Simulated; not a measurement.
**Al2H2 (singlet): one geometry, many settings at angle Al2–Al1–H3 = 161.9°**

Aim: run Al2H2 (singlet) at one geometry under a spread of methods and options, and see what each costs and gives.

Computed with an electronic-structure code, Gaussian basis. Level: the settings change from run to run.

11 further runs of the same task are left out: 2 for a mislabelled method, 7 that didn't finish, 2 set aside as unsound or not needed.

### Step 1. The system

The geometry derives from a PBE0/def2-TZVP stationary point (not a proven minimum). One angle is set to the value named; bond lengths are kept.

4 atoms, charge 0, spin multiplicity 1.

Atoms are counted from 1 here; the program's logs count them from 0.

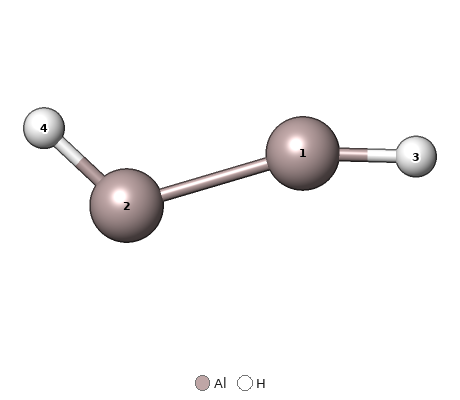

The structure; aluminium light grey, hydrogen white; atoms are numbered from 1 in the order of the file.

### Step 2. MRCISD+Q(4,3)/6-31G

The input, in.yaml:

```yaml
crystal:
  periodic: [false, false, false]
  atoms:
    - {symbol: Al, position_ang: [0.000000, 0.334619, 1.260744]}
    - {symbol: Al, position_ang: [0.000000, -0.309653, -1.293996]}
    - {symbol: H, position_ang: [0.000000, 1.200452, 2.632789]}
    - {symbol: H, position_ang: [0.000000, -1.868774, -1.742677]}
basis:
  gaussian: {orbitals: 6-31G}
correlation: {method: fic_mrcisd_q, electrons: all, active_space: {window: {electrons: 4, orbitals: 3}, states: [{multiplicity: 1, weights: [0.5, 1, 1, 1]}]}}
```

Started as:

```sh
> dft run in.yaml --threads 1 --pin off --events-out ev --progress --plain --max-ram 2393MiB
```

The program printed, shortened:

```text
Functional definition: HF
  name "HF"
  cite "Fock, Z. Phys. 61, 126 (1930) doi:10.1007/BF01340294"
  parent pbe
[...]
603 factors; integrals over basis functions are off by at most 1.3e-7 eV
[...]
mean field -13193.41306173 eV, -484.8489872022 hartree, gradient 3.0e-6 eV, S^2 0.000000; 4 other end points of the search recorded, 0 dependent functions left out; unrestricted orbitals would lower it
reference -13193.41306173 eV, -484.8489872022 hartree; 14, 14 occupied and 16, 16 virtual orbitals, 603 factors
state -13193.42871131 eV, -484.8495623134 hartree
state -13192.73790475 eV, -484.8241756405 hartree
state -13191.33957821 eV, -484.7727880881 hartree
state -13188.68873005 eV, -484.6753712152 hartree
contracted CI cycle   1: correlation 0.00000000 eV, 0.0000000000 hartree, residual 1.04e1 eV
contracted CI cycle   2: correlation -2.41345271 eV, -0.0886927513 hartree, residual 2.60e0 eV
contracted CI cycle   3: correlation -2.57518317 eV, -0.0946362361 hartree, residual 1.02e0 eV
contracted CI cycle   4: correlation -2.60225399 eV, -0.0956310702 hartree, residual 3.84e-1 eV
contracted CI cycle   5: correlation -2.60764484 eV, -0.0958291804 hartree, residual 2.15e-1 eV
contracted CI cycle   6: correlation -2.60902288 eV, -0.0958798226 hartree, residual 8.92e-2 eV
contracted CI cycle   7: correlation -2.60927312 eV, -0.0958890184 hartree, residual 3.60e-2 eV
contracted CI cycle   8: correlation -2.60930903 eV, -0.0958903383 hartree, residual 1.35e-2 eV
[...]
contracted CI cycle  33: correlation -3.74714936 eV, -0.1377051992 hartree, residual 1.50e-1 eV
contracted CI cycle  34: correlation -3.74801655 eV, -0.1377370676 hartree, residual 6.51e-2 eV
contracted CI cycle  35: correlation -3.74821348 eV, -0.1377443046 hartree, residual 4.34e-2 eV
contracted CI cycle  36: correlation -3.74830033 eV, -0.1377474964 hartree, residual 2.92e-2 eV
contracted CI cycle  37: correlation -3.74835365 eV, -0.1377494559 hartree, residual 2.44e-2 eV
contracted CI cycle  38: correlation -3.74838716 eV, -0.1377506875 hartree, residual 1.78e-2 eV
contracted CI cycle  39: correlation -3.74839787 eV, -0.1377510810 hartree, residual 7.76e-3 eV
contracted CI cycle  40: correlation -3.74839994 eV, -0.1377511569 hartree, residual 3.29e-3 eV
contracted CI cycle  41: correlation -3.74840026 eV, -0.1377511688 hartree, residual 1.32e-3 eV
contracted CI cycle  42: correlation -3.74840031 eV, -0.1377511707 hartree, residual 5.30e-4 eV
contracted CI cycle  43: correlation -3.74840032 eV, -0.1377511711 hartree, residual 2.31e-4 eV
contracted CI cycle  44: correlation -3.74840032 eV, -0.1377511712 hartree, residual 1.00e-4 eV
contracted CI cycle  45: correlation -3.74840032 eV, -0.1377511712 hartree, residual 4.12e-5 eV
contracted CI cycle  46: correlation -3.74840032 eV, -0.1377511712 hartree, residual 1.95e-5 eV
state -13188.68873005 eV, -484.6753712152 hartree; corrected -13197.13505182 eV, -484.9857678149 hartree
WARN: the results are in doubt because the state at -13188.68873005 eV, -484.6753712152 hartree has the weight 0.44 in contracted CI; more orbitals belong in the active space
Total energy: -13195.93555567 eV, -484.9416871445 hartree
In doubt: the state at -13188.68873005 eV, -484.6753712152 hartree has the weight 0.44 in contracted CI; more orbitals belong in the active space
```

Run time: 2.7 s. Hardware: 1 thread of Arm Neoverse V1, shared host.

From the report: 5 determinants; active occupations (of the averaged states) 1.71, 1.16, 1.14. The program marks this result as in doubt; its last lines say why.

### Step 3. NEVPT2(4,6)/6-31G

Changes to in.yaml since step 2:

```diff
@@ -9,2 +9,4 @@
   gaussian: {orbitals: 6-31G}
-correlation: {method: fic_mrcisd_q, electrons: all, active_space: {window: {electrons: 4, orbitals: 3}, states: [{multiplicity: 1, weights: [0.5, 1, 1, 1]}]}}
+hamiltonian: {pseudopotentials: {relativity: scalar}}
+correlation: {method: sc_nevpt2, electrons: all, active_space: {window: {electrons: 4, orbitals: 6}, states: [{multiplicity: 1, weights: [1, 1]}], root: 1}}
+accuracy: high
```

Same command.

The program printed, shortened:

```text
Functional definition: HF
  name "HF"
  cite "Fock, Z. Phys. 61, 126 (1930) doi:10.1007/BF01340294"
  parent pbe
[...]
641 factors; integrals over basis functions are off by at most 3.7e-9 eV
[...]
mean field -13214.99225088 eV, -485.6420077764 hartree, gradient 6.2e-8 eV, S^2 0.000000; 4 other end points of the search recorded, 0 dependent functions left out; unrestricted orbitals would lower it
reference -13214.99225088 eV, -485.6420077764 hartree; 14, 14 occupied and 16, 16 virtual orbitals, 641 factors
state -13216.06130309 eV, -485.6812947203 hartree
state -13215.38346982 eV, -485.6563848074 hartree
state -13216.06130309 eV, -485.6812947203 hartree; corrected -13217.33945900 eV, -485.7282660839 hartree
state -13215.38346982 eV, -485.6563848074 hartree; corrected -13216.66389238 eV, -485.7034394685 hartree
state -13216.01508110 eV, -485.6795960938 hartree
state -13215.29886662 eV, -485.6532756969 hartree
[...]
state -13215.29886662 eV, -485.6532756969 hartree; corrected -13216.63433018 eV, -485.7023530776 hartree
state -13216.06130309 eV, -485.6812947203 hartree; corrected -13217.33945900 eV, -485.7282660839 hartree
state -13215.38346982 eV, -485.6563848074 hartree; corrected -13216.66389238 eV, -485.7034394685 hartree
state -13216.06102749 eV, -485.6812845925 hartree
state -13215.37086424 eV, -485.6559215606 hartree
state -13216.06102749 eV, -485.6812845925 hartree; corrected -13217.34949078 eV, -485.7286347450 hartree
state -13215.37086424 eV, -485.6559215606 hartree; corrected -13216.67054528 eV, -485.7036839581 hartree
state -13216.06102749 eV, -485.6812845925 hartree; corrected -13217.34949078 eV, -485.7286347450 hartree
state -13215.37086424 eV, -485.6559215606 hartree; corrected -13216.67054528 eV, -485.7036839581 hartree
WARN: the results are in doubt because another end's mean lies 0.006 eV lower, and its corrected mean 0.008 eV higher
Total energy: -13216.67054528 eV, -485.7036839581 hartree
Relativity: scalar
In doubt: another end's mean lies 0.006 eV lower, and its corrected mean 0.008 eV higher
```

It took 3 s on 1 thread of Arm Neoverse V1, shared host.

From the report: 113 determinants; active occupations (of the averaged states) 1.97, 1.36, 0.49, 0.13, 0.03, 0.02. Mind the lines of doubt at the end of the log.

### Step 4. NEVPT4(SD)(4,5)/6-31G

The input, in.yaml:

```yaml
crystal:
  periodic: [false, false, false]
  atoms:
    - {symbol: Al, position_ang: [0.000000, 0.334619, 1.260744]}
    - {symbol: Al, position_ang: [0.000000, -0.309653, -1.293996]}
    - {symbol: H, position_ang: [0.000000, 1.200452, 2.632789]}
    - {symbol: H, position_ang: [0.000000, -1.868774, -1.742677]}
basis:
  gaussian: {orbitals: 6-31G, point_charges: [{charge: 1.00, position_ang: [4.575, 0.035, 0.986]}]}
hamiltonian: {pseudopotentials: {relativity: scalar}}
correlation: {method: fic_nevpt4_sd, electrons: valence, active_space: {window: {electrons: 4, orbitals: 5}}}
```

Same command.

The program printed, shortened:

```text
Functional definition: HF
  name "HF"
  cite "Fock, Z. Phys. 61, 126 (1930) doi:10.1007/BF01340294"
  parent pbe
[...]
340 factors; integrals over basis functions are off by at most 1.5e-4 eV
[...]
mean field -13214.79654423 eV, -485.6348156896 hartree, gradient 2.6e-6 eV, S^2 0.000000; 3 other end points of the search recorded, 0 dependent functions left out; unrestricted orbitals would lower it
reference -13214.79654423 eV, -485.6348156896 hartree; 14, 14 occupied and 16, 16 virtual orbitals, 340 factors
state -13215.94608286 eV, -485.6770604551 hartree
state -13215.94608286 eV, -485.6770604551 hartree; corrected -13217.45533313 eV, -485.7325243794 hartree
state -13215.76415800 eV, -485.6703748399 hartree
state -13215.76415800 eV, -485.6703748399 hartree; corrected -13217.47497432 eV, -485.7332461801 hartree
state -13215.76415800 eV, -485.6703748399 hartree; corrected -13217.47497432 eV, -485.7332461801 hartree
the orbitals are reached from a further start. From the first start the search ends at -13215.94607680 eV, -485.6770602324 hartree
WARN: the results are in doubt because another end's mean lies 0.182 eV lower, and its corrected mean 0.020 eV higher
Total energy: -13217.47497432 eV, -485.7332461801 hartree
Relativity: scalar
In doubt: another end's mean lies 0.182 eV lower, and its corrected mean 0.020 eV higher
```

It took 1.2 s on 1 thread of Arm Neoverse V1, shared host.

From the report: 100 determinants; active occupations 1.97, 1.81, 0.14, 0.06, 0.02. Mind the lines of doubt at the end of the log.

### Step 5. NEVPT2(4,8)/6-31G

The input, in.yaml:

```yaml
crystal:
  periodic: [false, false, false]
  atoms:
    - {symbol: Al, position_ang: [0.000000, 0.334619, 1.260744]}
    - {symbol: Al, position_ang: [0.000000, -0.309653, -1.293996]}
    - {symbol: H, position_ang: [0.000000, 1.200452, 2.632789]}
    - {symbol: H, position_ang: [0.000000, -1.868774, -1.742677]}
basis:
  gaussian: {orbitals: 6-31G}
correlation: {method: sc_nevpt2, electrons: outside_noble_gas, active_space: {window: {electrons: 4, orbitals: 8}}}
output: {forces: true}
```

Same command.

The program printed, shortened:

```text
Functional definition: HF
  name "HF"
  cite "Fock, Z. Phys. 61, 126 (1930) doi:10.1007/BF01340294"
  parent pbe
[...]
340 factors; integrals over basis functions are off by at most 1.5e-4 eV
[...]
mean field -13193.41299450 eV, -484.8489847314 hartree, gradient 2.0e-6 eV, S^2 0.000000; 4 other end points of the search recorded, 0 dependent functions left out; unrestricted orbitals would lower it
reference -13193.41299450 eV, -484.8489847314 hartree; 14, 14 occupied and 16, 16 virtual orbitals, 340 factors
state -13194.70204251 eV, -484.8963563718 hartree
state -13194.70204251 eV, -484.8963563718 hartree; corrected -13195.68183921 eV, -484.9323632367 hartree
[...]
Total energy: -13195.68183921 eV, -484.9323632367 hartree
Atom 0 at     0.000000     0.334619     1.260744 Å, force    -0.000000    -1.135679     0.421880 eV/Å
Atom 1 at     0.000000    -0.309653    -1.293996 Å, force     0.000000     0.820425    -0.509903 eV/Å
Atom 2 at     0.000000     1.200452     2.632789 Å, force    -0.000000     0.623309    -0.146654 eV/Å
Atom 3 at     0.000000    -1.868774    -1.742677 Å, force    -0.000000    -0.308055     0.234676 eV/Å
Dipole moment:     0.000000     0.121523     0.151691 e Å
```

Run time: 2.3 s. Hardware: 1 thread of Arm Neoverse V1, shared host.

From the report: 400 determinants; active occupations 1.95, 1.82, 0.13, 0.05, 0.02, 0.02, 0.01, 0.01.

[end of part 1 of 2]
